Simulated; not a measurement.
# As: what a guessed cell relaxes into, part 2 of 2

Aim: relax a trial structure of As and see where it ends.

DFT PBE, scalar-relativistic, plane waves, PAW. The steps go on from the part before.

### Step 4. Full relaxation

The end of the coarse run is made exact in the group found at a tolerance of 0.06 Å and reduced to its primitive cell, now 1 atoms.

Input file input.yaml:

```yaml
crystal:
  lattice:
    - [1.9009657576, -1.9726524172, 0.0]
    - [1.9009657576, 1.9726524172, 0.0]
    - [-0.0504712566, 0.0, 2.725457781]
  atoms:
    - { symbol: As, position: [0.0, 0.0, 0.0] }
basis:
  ecutwfc: 420
kpoints:
  mp_grid: { grid: [20, 20, 20] }
hamiltonian:
  xc: pbe
scf:
  occupations: { method: gaussian, width: 0.1 }
output:
  forces: true
  stress: true
  eigenvalues: true
relax:
  adjacent_minimum: "off"
  f_tol: 0.01
  max_steps: 80
  cell: { stress_tol: 0.05 }
```

Command:

```sh
dft run input.yaml --threads 1 --pin off --max-ram 2560MiB --backend cpu --events-out ev --progress --plain --runs-dir out
```

The log of the run:

```text
Warning: RAYON_NUM_THREADS=1 ignored (pool sized by the plan → 1); use --threads N
Engine: dft, aarch64-unknown-linux-gnu
Pseudopotentials: kind: paw
Pseudopotential: As, paw, valence charge 15, recommended cutoff 420 eV (normal), As.paw
Functional definition: PBE
  parameter kappa = 0.804
  parameter beta = 0.06672455060314922
  exchange = pbe_x(kappa = kappa, mu = beta*pi^2/3)
  correlation = pbe_c(beta = beta)
Crystal: 1 atoms, lattice volume = 20.441 Å³
Basis set: ecut = 420 eV, 409 PW (Γ), exchange–correlation on 40×40×40 points (8 copies of the dense FFT grid, shifted against one another)
Bands: 12, of which v1, the nominal top of the filled ones, is band 8 counted from 1 (7 counted from 0)
Symmetry: 4 space group operations
Space group: C2/m (ITA 12), of the structure as read, at distance tolerance 2.7e-5 Å
k-points: 2112 of 8000
Non-local potential: As, projectors of the file, l = 0: 2, l = 1: 2, l = 2: 3, l = 3: 1
PAW form: soft (Blöchl's): semilocal exchange-correlation on the pseudo side does not see the compensation charge
PAW one-centre angular grid: As, 590 points (default); XC on 64 Gauss nodes
Initial density: superposition of atomic densities (neutral atoms: chi_scale 0, normalization atom), corrected by the library's trained network
Initial wavefunctions: pseudopotential atomic-orbital guess
Functional: x = pbe(κ = 0.804, μ = 0.2195149727645171), c = pbe(β = 0.06672455060314922)
SCF iter   1: F=—  HF=-4856.019209 eV  |F-HF|=—  |Δ(HF+E_count)|=         —  Δρ=9.04e-4  dr2=1.81e-4  ethr=1.77e-3  ⟨swp⟩=5.1  Hψ=153077  notcnv=0
preconditioner: auto → none  [metal: Δε(μ)=0.002 eV  Ē_g=14.815 eV  σ=0.100 eV  W_gap=0.01  n_scr=6 (ndim 8)  ℏωp=18.4 eV  f_vac=0.002  D(μ)=0.42/eV (n_scr^D=0)  sad-step TF]
SCF iter   2: F=—  HF=-4856.019139 eV  |F-HF|=—  |Δ(HF+E_count)|=   7.00e-5  Δρ=5.20e-4  dr2=5.71e-5  ethr=1.20e-6  ⟨swp⟩=2.2  Hψ=50917  notcnv=0
SCF iter   3: F=—  HF=-4856.019183 eV  |F-HF|=—  |Δ(HF+E_count)|=   4.33e-5  Δρ=1.72e-4  dr2=8.28e-6  ethr=3.81e-7  ⟨swp⟩=2.0  Hψ=40090  notcnv=0
SCF iter   4: F=—  HF=-4856.019178 eV  |F-HF|=—  |Δ(HF+E_count)|=   4.87e-6  Δρ=7.13e-5  dr2=1.47e-6  ethr=5.52e-8  ⟨swp⟩=2.0  Hψ=40134  notcnv=0
iter 5 did not close the SCF: its close was put off for the readings that it lacked (scf_convergence_deferred on its scf_iter line)
SCF iter   5: F=-4856.019177 eV  HF=-4856.019177 eV  |F-HF|=7.65e-8  |Δ(HF+E_count)|=   9.64e-7  Δρ=1.28e-5  dr2=8.78e-9  ethr=9.79e-9  ⟨swp⟩=2.0  Hψ=40323  notcnv=0
SCF iter   6: F=-4856.019177 eV  HF=-4856.019177 eV  |F-HF|=8.98e-10  |Δ(HF+E_count)|=   8.47e-8  Δρ=1.73e-6  dr2=7.01e-10  ethr=5.86e-11  ⟨swp⟩=2.9  Hψ=93213  notcnv=0
SCF 1 converged in 6 iterations: F = -4856.019177 eV  dr2 = 7.01e-10
relax step   1: F+E_penalty+E_count = -4856.01917705 eV  Δ(F+E_penalty+E_count) = +0.000e0 eV  max|allowed force component| = 0.000e0 eV/Å  Δτ_max = 0.0000 Å  P = -0.385 GPa  Ω = 20.441 Å³  (6 SCF iters, dr2 threshold 1.00e-7 eV, accepted)
Crystal: 1 atoms, lattice volume = 20.307 Å³
Basis set: ecut = 420 eV, 389 PW (Γ), exchange–correlation on 40×40×40 points (8 copies of the dense FFT grid, shifted against one another)
Initial density: handed on by an earlier stage of this run
Initial wavefunctions: those handed on with the density
iter 1 solved again at ethr=2.89e-7 eV; its pass at ethr=3.10e-3 eV (dr2=4.34e-5 eV) is discarded
SCF iter   1: F=—  HF=-4856.021955 eV  |F-HF|=—  |Δ(HF+E_count)|=         —  Δρ=5.61e-4  dr2=4.76e-5  ethr=2.89e-7  ⟨swp⟩=2.6  Hψ=206112  notcnv=0
preconditioner: auto → none  [metal: Δε(μ)=0.003 eV  Ē_g=14.867 eV  σ=0.100 eV  W_gap=0.02  n_scr=6 (ndim 8)  ℏωp=18.4 eV  f_vac=0.000  D(μ)=0.44/eV (n_scr^D=0)]
SCF iter   2: F=—  HF=-4856.021966 eV  |F-HF|=—  |Δ(HF+E_count)|=   1.13e-5  Δρ=2.70e-4  dr2=1.03e-5  ethr=2.89e-7  ⟨swp⟩=1.0  Hψ=25344  notcnv=0
SCF iter   3: F=—  HF=-4856.021970 eV  |F-HF|=—  |Δ(HF+E_count)|=   4.30e-6  Δρ=2.81e-5  dr2=8.81e-8  ethr=6.67e-10  ⟨swp⟩=4.4  Hψ=125213  notcnv=0
SCF iter   4: F=-4856.021970 eV  HF=-4856.021970 eV  |F-HF|=7.53e-9  |Δ(HF+E_count)|=   4.48e-8  Δρ=1.19e-5  dr2=1.65e-8  ethr=5.88e-10  ⟨swp⟩=5.0  Hψ=118402  notcnv=0
SCF 2 converged in 4 iterations: F = -4856.021970 eV  dr2 = 1.65e-8
relax step   2: F+E_penalty+E_count = -4856.02197023 eV  Δ(F+E_penalty+E_count) = -2.793e-3 eV  max|allowed force component| = 0.000e0 eV/Å  Δτ_max = 0.0000 Å  P = +0.178 GPa  Ω = 20.307 Å³  energy of the carried Pulay correction = +1.883e-5 eV  (4 SCF iters, dr2 threshold 1.00e-7 eV, accepted)
Crystal: 1 atoms, lattice volume = 20.371 Å³
iter 1 solved again at ethr=3.12e-8 eV; its pass at ethr=3.10e-3 eV (dr2=4.68e-6 eV) is discarded
SCF iter   1: F=—  HF=-4856.022170 eV  |F-HF|=—  |Δ(HF+E_count)|=         —  Δρ=2.06e-4  dr2=5.84e-6  ethr=3.12e-8  ⟨swp⟩=3.0  Hψ=205472  notcnv=0
preconditioner: auto → none  [metal: Δε(μ)=0.001 eV  Ē_g=14.843 eV  σ=0.100 eV  W_gap=0.01  n_scr=6 (ndim 8)  ℏωp=18.4 eV  f_vac=0.001  D(μ)=0.44/eV (n_scr^D=0)]
SCF iter   2: F=—  HF=-4856.022176 eV  |F-HF|=—  |Δ(HF+E_count)|=   6.54e-6  Δρ=9.83e-5  dr2=1.27e-6  ethr=3.12e-8  ⟨swp⟩=1.0  Hψ=25344  notcnv=0
SCF iter   3: F=-4856.022177 eV  HF=-4856.022177 eV  |F-HF|=1.59e-8  |Δ(HF+E_count)|=   6.01e-7  Δρ=9.83e-6  dr2=1.10e-8  ethr=6.67e-10  ⟨swp⟩=3.2  Hψ=96735  notcnv=0
SCF 3 converged in 3 iterations: F = -4856.022177 eV  dr2 = 1.10e-8
relax step   3: F+E_penalty+E_count = -4856.02217674 eV  Δ(F+E_penalty+E_count) = -2.065e-4 eV  max|allowed force component| = 0.000e0 eV/Å  Δτ_max = 0.0000 Å  P = -0.058 GPa  Ω = 20.371 Å³  energy of the carried Pulay correction = +9.071e-6 eV  (3 SCF iters, dr2 threshold 1.00e-7 eV, accepted)
Crystal: 1 atoms, lattice volume = 20.356 Å³
iter 1 solved again at ethr=6.85e-10 eV; its pass at ethr=3.10e-3 eV (dr2=1.03e-7 eV) is discarded
SCF iter   1: F=—  HF=-4856.022177 eV  |F-HF|=—  |Δ(HF+E_count)|=         —  Δρ=2.22e-5  dr2=9.82e-8  ethr=6.85e-10  ⟨swp⟩=3.2  Hψ=191496  notcnv=0
preconditioner: auto → none  [metal: Δε(μ)=0.012 eV  Ē_g=14.848 eV  σ=0.100 eV  W_gap=0.07  n_scr=6 (ndim 8)  ℏωp=18.4 eV  f_vac=0.001  D(μ)=0.44/eV (n_scr^D=0)]
SCF iter   2: F=-4856.022183 eV  HF=-4856.022183 eV  |F-HF|=6.43e-9  |Δ(HF+E_count)|=   5.52e-6  Δρ=1.10e-5  dr2=2.31e-8  ethr=1.60e-10  ⟨swp⟩=3.0  Hψ=90866  notcnv=0
SCF 4 converged in 2 iterations: F = -4856.022183 eV  dr2 = 2.31e-8
relax step   4: F+E_penalty+E_count = -4856.02218266 eV  Δ(F+E_penalty+E_count) = -5.927e-6 eV  max|allowed force component| = 0.000e0 eV/Å  Δτ_max = 0.0000 Å  P = +0.002 GPa  Ω = 20.356 Å³  energy of the carried Pulay correction = +1.138e-5 eV  (2 SCF iters, dr2 threshold 2.39e-8 eV, accepted)
Initial wavefunctions: pseudopotential atomic-orbital guess (no wavefunctions were taken with the density)
iter 1 solved again at ethr=2.90e-8 eV; its pass at ethr=3.10e-3 eV (dr2=4.35e-6 eV) is discarded
SCF iter   1: F=—  HF=-4856.022170 eV  |F-HF|=—  |Δ(HF+E_count)|=         —  Δρ=2.46e-5  dr2=2.85e-8  ethr=2.90e-8  ⟨swp⟩=2.7  Hψ=214635  notcnv=0
SCF iter   2: F=—  HF=-4856.022176 eV  |F-HF|=—  |Δ(HF+E_count)|=   6.06e-6  Δρ=1.23e-5  dr2=6.83e-9  ethr=1.90e-10  ⟨swp⟩=2.3  Hψ=36590  notcnv=0
SCF iter   3: F=—  HF=-4856.022176 eV  |F-HF|=—  |Δ(HF+E_count)|=   1.96e-7  Δρ=1.04e-6  dr2=9.65e-11  ethr=4.55e-11  ⟨swp⟩=2.5  Hψ=35735  notcnv=0
SCF iter   4: F=-4856.022176 eV  HF=-4856.022176 eV  |F-HF|=6.37e-12  |Δ(HF+E_count)|=  9.47e-10  Δρ=2.47e-7  dr2=4.78e-12  ethr=1.00e-12  ⟨swp⟩=5.1  Hψ=97475  notcnv=0
SCF 5 converged in 4 iterations: F = -4856.022176 eV  dr2 = 4.78e-12
relax step   5: F+E_penalty+E_count = -4856.02217628 eV  Δ(F+E_penalty+E_count) = +6.386e-6 eV  max|allowed force component| = 0.000e0 eV/Å  Δτ_max = 0.0000 Å  P = +0.002 GPa  Ω = 20.356 Å³  stress off target by 7.43e-3 GPa  SCF on the basis re-selected at this cell (its energy is not comparable with the rows above)  (4 SCF iters)
basis re-selected at this cell: Δ(F+E_penalty+E_count) = +6.386e-6 eV, ΔP = +0.000 GPa vs the last step (what re-selecting the basis moved, of the pressure what is left beyond the Pulay correction that the steps carried, after the strain that the cell walked since its last selection, with what the two solves' SCF thresholds leave and, on support functions, any second-order correction that the steps lacked; it is no measure of the basis error at this ecutwfc). This SCF's stress stands 7.43e-3 GPa from its target on what of the cell is left free (relax.cell.stress_tol is 5.00e-2 GPa) and its largest allowed force component is 0.00e0 eV/Å (relax.f_tol is 1.00e-2 eV/Å): within both
SCF converged after 4 iterations
Free energy (F): -4856.022176 eV
Harris-Foulkes:  -4856.022176 eV  (|F-HF|=6.37e-12)
Internal energy: -4856.019977 eV  (E = F + TS)
E sigma→0 (E₀):  -4856.021076 eV
Entropy (-TS):   -0.002200 eV (-2.200 meV/atom)
Fermi energy:    11.255806 eV
--- Per-component energies (eV) ---
  E_band       = -221.689735
  E_kinetic    = 102.250484
  E_local      = -1573.852129  (includes V_loc(G=0)·N_el)
  E_nonlocal   = -670.639883
  E_hartree    = 883.493231
  E_xc         = -79.180075
  E_vxc        = -79.184311  (∫ρ·V_xc dr)
  E_paw        = -1834.716529  (= ΣΔE_a)
  E_vpaw       = 232.749631  (= ΣTr[D̂ρ^β])
  E_aug_tail   = 0.000007  (compensation charges beyond the density's cutoff)
  E_ewald      = -1683.375083
  E_smearing   = -0.002200  (= −TS)
  E_closure    = 0.000000  (closes the sum)
  Σ components = -4856.022176   (vs F -4856.022176, Δ=0.00e0)
--- Forces (eV/Å), atoms counted from 1 ---
  atom   1  As    -0.00000000    -0.00000000     0.00000000
  max |Σ_I F_I| component: 9.86e-32 eV/Å
--- Stress (GPa, compression-positive) ---
        0.007052      -0.000000       0.001953
       -0.000000       0.001544      -0.000000
        0.001953      -0.000000      -0.002558
  P = ⅓ Tr σ = 0.0020 GPa (0.020 kbar)
--- Band table (eV; the first three rows and the last of 2112) ---
  k-point 0: bands = ["-24.7957", "-24.7957", "-24.7024", "-24.7024", "-24.7024", "-3.5197", "15.2392", "15.2403", "15.2409", "19.7665", "19.7671", "21.5006"]
  k-point 1: bands = ["-24.7956", "-24.7937", "-24.7030", "-24.7030", "-24.7023", "-3.4748", "14.6043", "15.2795", "15.2802", "19.8084", "20.2597", "21.7694"]
  k-point 2: bands = ["-24.7954", "-24.7878", "-24.7047", "-24.7047", "-24.7022", "-3.3409", "13.2708", "15.3960", "15.3967", "19.9317", "20.8797", "22.8596"]
  k-point 2111: bands = ["-24.7528", "-24.7528", "-24.7528", "-24.6633", "-24.6633", "6.0503", "9.4297", "9.4307", "9.4317", "17.2270", "17.2273", "17.2291"]
--- Relaxed structure (4 steps of the walk, 4 accepted, 1 SCFs on fresh bases) ---
  F+E_penalty+E_count = -4856.02217628 eV   max|allowed force component| = 0.000e0 eV/Å   (the final SCF, on the basis selected at the relaxed cell)
  cell:  # Å, volume = 20.3556 Å³
    - [1.9304752913760417, -1.9307801609184712, 0.01792216301337615]
    - [1.9304752913760417, 1.9307801609184712, 0.01792216301337615]
    - [-0.025559332123470724, 0.0, 2.7303611053763976]
  atoms:
    - { symbol: As, position: [0.0, 0.0, 0.0] }
```

Wall time 2.5 min (1 thread of Arm Neoverse V1, shared host); peak memory 0.83 GiB.

Relaxation path:

| step | E - E(step 1) (eV/cell) | largest force component (eV/Å) | pressure (GPa) | volume (Å³) |
| --- | --- | --- | --- | --- |
| 1 | 0.0000 | 0.0000 | -0.38 | 20.44 |
| 2 | -0.0028 | 0.0000 | 0.18 | 20.31 |
| 3 | -0.0030 | 0.0000 | -0.06 | 20.37 |
| 4 | -0.0030 | 0.0000 | 0.00 | 20.36 |
| 5 | -0.0030 | 0.0000 | 0.00 | 20.36 |

Step 1 is the start. Step 5 repeats the geometry before it on a plane-wave basis chosen anew for that cell, so its energy need not be comparable with the rows above.

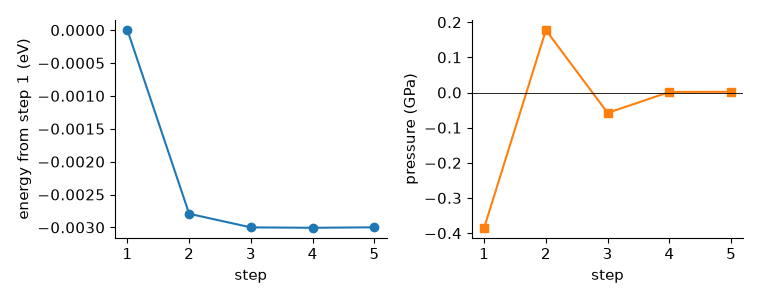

Energy and pressure along the relaxation.

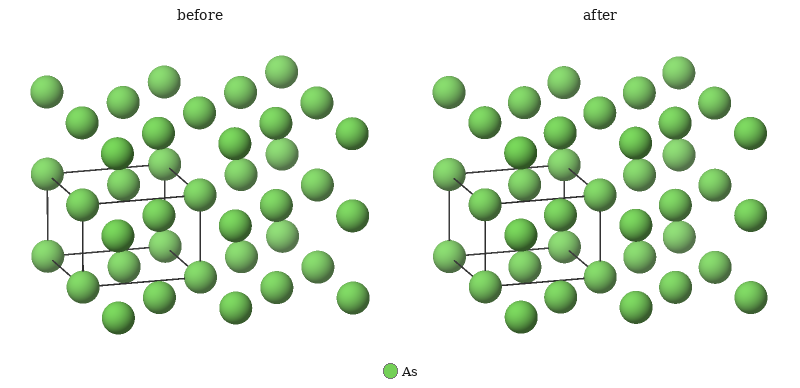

Before and after, at one scale. The change is too small to see at this scale.

Lengths and angles in the start's conventional setting:

|  | before | after | change |
| --- | --- | --- | --- |
| a (Å) | 3.802 | 3.861 | +1.6 % |
| b (Å) | 3.945 | 3.862 | -2.1 % |
| c (Å) | 2.726 | 2.730 | +0.2 % |
| β (°) | 91.06 | 90.00 | -1.2 % |
| volume (Å³/atom) | 20.44 | 20.36 | -0.4 % |
| shortest distance (Å) | 2.726 | 2.730 | +0.2 % |
| space group (0.01 Å) | C2/m | Pm-3m | changed |

### Step 5. Changing settings: symmetry.detect false, basis.precision f64, dispersion d3bj, eigensolver.kind davidson

Input file input.yaml:

```yaml
crystal:
  lattice:
    - [1.9304752914, -1.9307801609, 0.017922163]
    - [1.9304752914, 1.9307801609, 0.017922163]
    - [-0.0255593321, 0.0, 2.7303611054]
  atoms:
    - { symbol: As, position: [0.0, 0.0, 0.0] }
  symmetry: { detect: false }
basis:
  ecutwfc: 420
  precision: f64
kpoints:
  mp_grid: { grid: [20, 20, 20] }
hamiltonian:
  xc: pbe
  dispersion: d3bj
scf:
  occupations: { method: gaussian, width: 0.1 }
  eigensolver: { kind: davidson }
output:
  forces: true
  eigenvalues: true
  stress: true
```

Command:

```sh
dft run input.yaml --threads 1 --pin off --max-ram 2560MiB --backend cpu --events-out ev --progress --plain --runs-dir out
```

The log of the run:

```text
Warning: RAYON_NUM_THREADS=1 ignored (pool sized by the plan → 1); use --threads N
[... 8 set-up lines as earlier in the session ...]
Crystal: 1 atoms, lattice volume = 20.356 Å³
Basis set: ecut = 420 eV, 389 PW (Γ), exchange–correlation on 40×40×40 points (8 copies of the dense FFT grid, shifted against one another)
Bands: 12, of which v1, the nominal top of the filled ones, is band 8 counted from 1 (7 counted from 0)
Symmetry: 1 space group operations
k-points: 4004 of 8000 (time reversal used)
[... 6 set-up lines as earlier in the session ...]
SCF iter   1: F=—  HF=-4856.466646 eV  |F-HF|=—  |Δ(HF+E_count)|=         —  Δρ=8.37e-4  dr2=1.48e-4  ethr=1.77e-3  ⟨swp⟩=8.1  Hψ=212991  notcnv=2
preconditioner: auto → none  [metal: Δε(μ)=0.011 eV  Ē_g=14.852 eV  σ=0.100 eV  W_gap=0.06  n_scr=6 (ndim 8)  ℏωp=18.4 eV  f_vac=0.002  D(μ)=0.44/eV (n_scr^D=0)  sad-step TF]
SCF iter   2: F=—  HF=-4856.466745 eV  |F-HF|=—  |Δ(HF+E_count)|=   9.93e-5  Δρ=5.60e-4  dr2=7.52e-5  ethr=9.86e-7  ⟨swp⟩=3.2  Hψ=105575  notcnv=0  defer=471
iter 3 solved again at ethr=2.86e-8 eV; its pass at ethr=5.01e-7 eV (dr2=4.29e-6 eV) is discarded
SCF iter   3: F=—  HF=-4856.466782 eV  |F-HF|=—  |Δ(HF+E_count)|=   3.68e-5  Δρ=1.13e-4  dr2=4.18e-6  ethr=2.86e-8  ⟨swp⟩=2.1  Hψ=168010  notcnv=0  defer=41
SCF iter   4: F=—  HF=-4856.466780 eV  |F-HF|=—  |Δ(HF+E_count)|=   1.99e-6  Δρ=5.02e-5  dr2=1.47e-7  ethr=2.78e-8  ⟨swp⟩=3.0  Hψ=88806  notcnv=0  defer=31
iter 5 did not close the SCF: its close was put off for the readings that it lacked (scf_convergence_deferred on its scf_iter line)
SCF iter   5: F=-4856.466781 eV  HF=-4856.466781 eV  |F-HF|=9.31e-9  |Δ(HF+E_count)|=   1.13e-6  Δρ=7.54e-6  dr2=6.48e-9  ethr=9.82e-10  ⟨swp⟩=3.9  Hψ=117494  notcnv=0  defer=14
SCF iter   6: F=-4856.466781 eV  HF=-4856.466781 eV  |F-HF|=7.89e-10  |Δ(HF+E_count)|=   3.69e-9  Δρ=8.33e-7  dr2=1.97e-10  ethr=4.32e-11  ⟨swp⟩=3.8  Hψ=113977  notcnv=0  defer=10
the search or the solves at the SCF's close seem to have found levels that the self-consistency loop had missed (the run counts 24). By its estimate they hold under 1e-12 electrons; where the run keeps them, the occupations were computed again with them
SCF 1 converged in 6 iterations: F = -4856.466781 eV  dr2 = 1.97e-10
  Residual-converged pass: ⟨swp⟩=1.9  Hψ=57441  notcnv=0  max |occ|·‖R‖ = 6.7e-6 eV (tolerance 6.7e-6 eV)  dr2=1.97e-10  dr2_onsite=8.58e-10  max |Δocc| = 3.5e-9
SCF converged after 6 iterations
Free energy (F): -4856.466781 eV
Harris-Foulkes:  -4856.466781 eV  (|F-HF|=7.89e-10)
Internal energy: -4856.464582 eV  (E = F + TS)
E sigma→0 (E₀):  -4856.465682 eV
Entropy (-TS):   -0.002200 eV (-2.200 meV/atom)
Fermi energy:    11.255792 eV
--- Per-component energies (eV) ---
  E_band       = -221.690773
  E_kinetic    = 102.250486
  E_local      = -1573.852472  (includes V_loc(G=0)·N_el)
  E_nonlocal   = -670.640363
  E_hartree    = 883.493569
  E_xc         = -79.180089
  E_vxc        = -79.184324  (∫ρ·V_xc dr)
  E_paw        = -1834.716033  (= ΣΔE_a)
  E_vpaw       = 232.749486  (= ΣTr[D̂ρ^β])
  E_aug_tail   = 0.000007  (compensation charges beyond the density's cutoff)
  E_ewald      = -1683.375083
  E_disp       = -0.444605  (pairwise vdW)
  E_smearing   = -0.002200  (= −TS)
  E_closure    = 0.000000  (closes the sum)
  Σ components = -4856.466781   (vs F -4856.466781, Δ=0.00e0)
--- Forces (eV/Å), atoms counted from 1 ---
  atom   1  As    -0.00000002    -0.00000001     0.00000000
  max |Σ_I F_I| component: 1.86e-8 eV/Å
--- Stress (GPa, compression-positive) ---
       -3.538671       0.000000       0.001971
        0.000000      -3.544232      -0.000000
        0.001971      -0.000000      -3.548321
  P = ⅓ Tr σ = -3.5437 GPa (-35.437 kbar)
--- Band table (eV; the first three rows and the last of 4004) ---
  k-point 0: bands = ["-24.7958", "-24.7958", "-24.7025", "-24.7025", "-24.7025", "-3.5197", "15.2392", "15.2403", "15.2409", "19.7665", "19.7671", "21.5006"]
  k-point 1: bands = ["-24.7957", "-24.7938", "-24.7031", "-24.7031", "-24.7024", "-3.4749", "14.6043", "15.2795", "15.2802", "19.8084", "20.2597", "21.7694"]
  k-point 2: bands = ["-24.7955", "-24.7879", "-24.7048", "-24.7048", "-24.7023", "-3.3409", "13.2708", "15.3960", "15.3967", "19.9317", "20.8797", "22.8596"]
  k-point 4003: bands = ["-24.7529", "-24.7529", "-24.7529", "-24.6634", "-24.6634", "6.0503", "9.4297", "9.4307", "9.4317", "17.2270", "17.2273", "17.2291"]
```

Wall time 2.1 min (1 thread of Arm Neoverse V1, shared host); peak memory 0.88 GiB.

| run | ending | energy change | pressure (GPa) | gap (eV) | force (eV/Å) | cycles | time |
| --- | --- | --- | --- | --- | --- | --- | --- |
| step 4 | converged | 0 | 0.0 | 0.00 | 0.00 | - | 2.5 min |
| variant | converged | -444.6 meV/atom (offset of the dispersion model) | -3.5 | 0.00 | 0.00 | 6 | 2.1 min |

Changing the use of symmetry, arithmetic precision, dispersion term and solver moves the energy by -444.6 meV/atom, and the pressure goes from 0.0 to -3.5 GPa. The dispersion term adds attraction between atoms and pulls the pressure down.

### Step 6. Summary of results

This closing draws on all 2 parts. Changes of volume or cell count from the first structure of part 1.

| quantity | value |
| --- | --- |
| symmetry at the end (tolerance 0.05 Å) | space group Pm-3m (No. 221) |
| conventional cell | a = 2.730 Å, b = 2.730 Å, c = 2.730 Å, α = 90.00°, β = 90.00°, γ = 90.00° |
| volume | 20.36 Å³/atom |
| energy over the standard state | +0.11 eV/atom |
| gap on the mesh | none (metal) |

What this shows: The symmetry goes from space group C2/m (No. 12) to space group Pm-3m (No. 221), and the volume per atom grows by 32.8 % from the first guess. It lies above the element's standard state, so it is metastable at best. No finished test with a distortion of lower symmetry is shown, so the end may be a saddle point.
